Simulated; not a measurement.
# GeH₂ (singlet): trial inputs and their diagnosis at distance Ge1–H3 = 1.977 Å

2 inputs are run for GeH₂ (singlet) as typed; the log has to tell whether the result can be used and what must change.

Method: the settings change from run to run; program: unnamed code, Gaussian basis.

### Step 1. The system

The geometry derives from a PBE0/def2-TZVP stationary point (not a proven minimum). One bond is set to the value named and the two fragments are kept rigid. No spin-orbit coupling is included. The filled d shell of Ge counts as core when cores are frozen.

3 atoms, charge 0, spin multiplicity 1.

Atoms are counted from 1 here; the program's logs count them from 0.

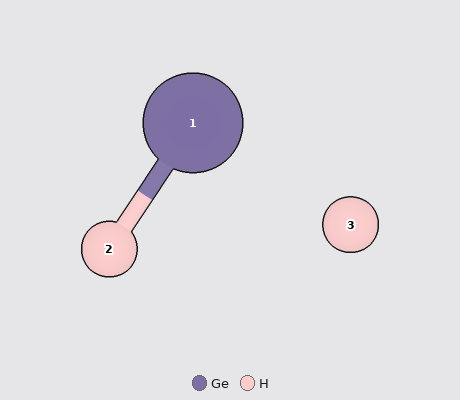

The geometry (germanium purple, hydrogen pink); atoms are numbered from 1 in the order of the file.

As a file:

```mol
GeH2
  3D, bonds by distance, orders not assigned

  3  1  0  0  0  0  0  0  0  0999 V2000
    0.0000   -0.0339   -0.0037 Ge  0  0
    0.0000    1.0870   -1.1372 H   0  0
    0.0000    1.3562    1.4021 H   0  0
  1  2  8  0
M  END
```

### Step 2. Try 1

File in.yaml:

```yaml
crystal:
  periodic: [false, false, false]
  atoms:
    - {symbol: Ge, position_ang: [0.000000, -0.033900, -0.003676]}
    - {symbol: H, position_ang: [0.000000, 1.086950, -1.137164]}
    - {symbol: H, position_ang: [0.000000, 1.356183, 1.402096]}
basis:
  gaussian: {orbitals: cc-pVDZ}
correlation: {method: fic_mrcisd_q, electrons: all, active_space: {window: {electrons: 2, orbitals: 2}}}
accuracy: high
magnetization: {spin_polarized: true, initial_magnetization: 0}
```

Run with:

```sh
> dft run in.yaml --threads 1 --pin off --events-out ev --progress --plain --max-ram 2393MiB
```

What it wrote:

```text
Error: invalid value for `correlation.active_space`: it starts from restricted Hartree–Fock orbitals; set hamiltonian.xc: hf without magnetization.spin_polarized
```

It took 0.03 s on 1 thread of Intel Xeon Platinum 8488C, shared host.

**Diagnosis.** The run was refused. An active space is asked on unrestricted orbitals. Fix: drop spin_polarized: true.

### Step 3. Try 2

File in.yaml:

```yaml
crystal:
  periodic: [false, false, false]
  atoms:
    - {symbol: Ge, position_ang: [0.000000, -0.033900, -0.003676]}
    - {symbol: H, position_ang: [0.000000, 1.086950, -1.137164]}
    - {symbol: H, position_ang: [0.000000, 1.356183, 1.402096]}
basis:
  gaussian: {orbitals: cc-pVDZ}
correlation: {method: sc_nevpt2, electrons: all, active_space: {window: {electrons: 40, orbitals: 30}}}
```

Same command.

What it wrote:

```text
Functional definition: HF
  name "HF"
  cite "Fock, Z. Phys. 61, 126 (1930) doi:10.1007/BF01340294"
  parent pbe
  exchange = exact_x
  correlation = 0
415 factors; integrals over basis functions are off by at most 1.5e-3 eV
mean field evaluation 1: about -56501.8614 eV, gradient 7.5e0 eV
mean field evaluation 2: about -56501.8624 eV, gradient 7.5e0 eV
mean field evaluation 4: about -56502.2102 eV, gradient 6.5e-1 eV
mean field evaluation 8: about -56502.2148 eV, gradient 2.8e-6 eV
mean field -56502.21481327 eV, -2076.4180958108 hartree, gradient 1.7e-6 eV, S^2 0.000000; 0 other end points of the search recorded, 0 dependent functions left out; unrestricted orbitals would lower it
reference -56502.21481327 eV, -2076.4180958108 hartree; 17, 17 occupied and 20, 20 virtual orbitals, 415 factors
Error: 40 electrons in 30 orbitals form no window around the highest filled level of the reference
```

It took 0.45 s on 1 thread of Intel Xeon Platinum 8488C, shared host.

**Diagnosis.** The run stopped with an error. The active window can't be built from these electrons and orbitals. To mend it, choose counts that fit the spin, the electrons and the basis.

### Step 4. How the runs ended

| try | level | ended | cause | time |
| --- | --- | --- | --- | --- |
| 1 | MRCISD+Q(2,2)/cc-pVDZ | refused | an active space is asked on unrestricted orbitals | 0.03 s |
| 2 | NEVPT2(40,30)/cc-pVDZ | stopped by an error | the active window can't be built from these electrons and orbitals | 0.45 s |

1 refused, 1 stopped by an error.
